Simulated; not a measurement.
## Single-point calculation, with input and output: PbS₂

PbS₂, multiplicity 3, computed with UKS PBE0-D4/def2-TZVP.

The geometry comes from this level: r2SCAN-D4/def2-TZVP.

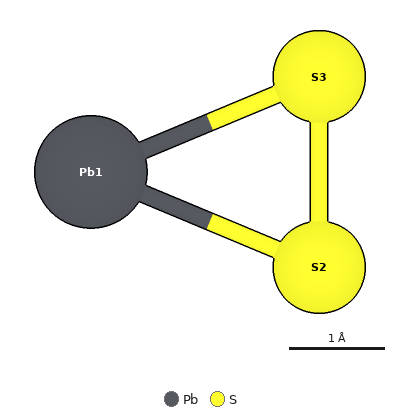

**Figure 1.** The structure as given in the input (ball-and-stick view, seen on its broad side; atoms are numbered from 1 in the order of the input). Sticks mark near contacts.

Summary:

- outcome: converged
- total energy: −26912.9926 eV
- mean-field energy: −26912.8854 eV
- dispersion energy: −0.1073 eV
- ⟨S²⟩: 2.009
- SCF solution under orbital rotations: stable
- HOMO (either spin): −4.52 eV
- LUMO (either spin): −3.86 eV
- hardware: 4 threads of Intel Xeon @ 2.50GHz, 15 GiB of memory available, shared host
- wall time: 1.9 s (CPU time 6.9 s)
- peak memory: 0.35 GiB

Input:
```yaml
crystal:
  periodic: [false, false, false]
  atoms:
    - {symbol: Pb, position_ang: [-1.578039, -0.275643, -0.033207]}
    - {symbol: S, position_ang: [0.962141, -0.850312, -0.008520]}
    - {symbol: S, position_ang: [0.615898, 1.125946, 0.041727]}
basis:
  gaussian: {orbitals: def2-TZVP}
magnetization: {spin_polarized: true, initial_magnetization: 2}
hamiltonian: {xc: pbe0, dispersion: d4}
scf: {omitted_lower_state_checks: [starts]}
output: {orbitals: {seedname: orbitals}}
```

Run as:
```bash
dft run in.yaml --threads 4 --pin off --events-out ev --progress --plain --max-ram 3916MiB
```

What the program printed:
```
Functional definition: PBE0
  name "PBE0"
  cite "Adamo & Barone, J. Chem. Phys. 110, 6158 (1999) doi:10.1063/1.478522"
  cite "Perdew, Burke & Ernzerhof, Phys. Rev. Lett. 77, 3865 (1996) doi:10.1103/PhysRevLett.77.3865"
  parent pbe
  parameter a = 0.25
  parameter kappa = 0.804
  parameter beta = 0.06672455060314922
  exchange = (1 - a)*pbe_x(kappa = kappa, mu = beta*pi^2/3) + a*exact_x
  correlation = pbe_c(beta = beta)
these checks for a lower state are left out or cut short: starts
972 factors; their error is unknown
mean field evaluation 1: about -26912.3242 eV, gradient 8.5e0 eV
mean field evaluation 2: about -26912.0605 eV, gradient 1.2e1 eV
mean field evaluation 4: about -26912.7953 eV, gradient 6.2e-1 eV
mean field evaluation 8: about -26912.8853 eV, gradient 3.5e-2 eV
mean field evaluation 16: about -26912.8853 eV, gradient 6.1e-5 eV
mean field -26912.88533095 eV, -989.0302937036 hartree, gradient 1.5e-5 eV, S^2 2.008501; 0 other end points of the search recorded, 0 dependent functions left out
reference -26912.88535844 eV, -989.0302947139 hartree; 28, 26 occupied and 96, 98 virtual orbitals, 972 factors
Total energy: -26912.99260979 eV, -989.0342361282 hartree
Checks for a lower state left out: starts
```

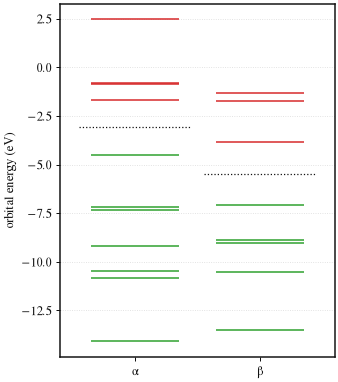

**Figure 2.** Orbital energies near the frontier for α and β spins; the dotted line parts filled from empty levels, and levels within 0.02 eV of each other stand side by side. α: highest filled −4.52 eV, lowest empty −1.66 eV, 2.86 eV apart; β: highest filled −7.10 eV, lowest empty −3.86 eV, 3.24 eV apart.
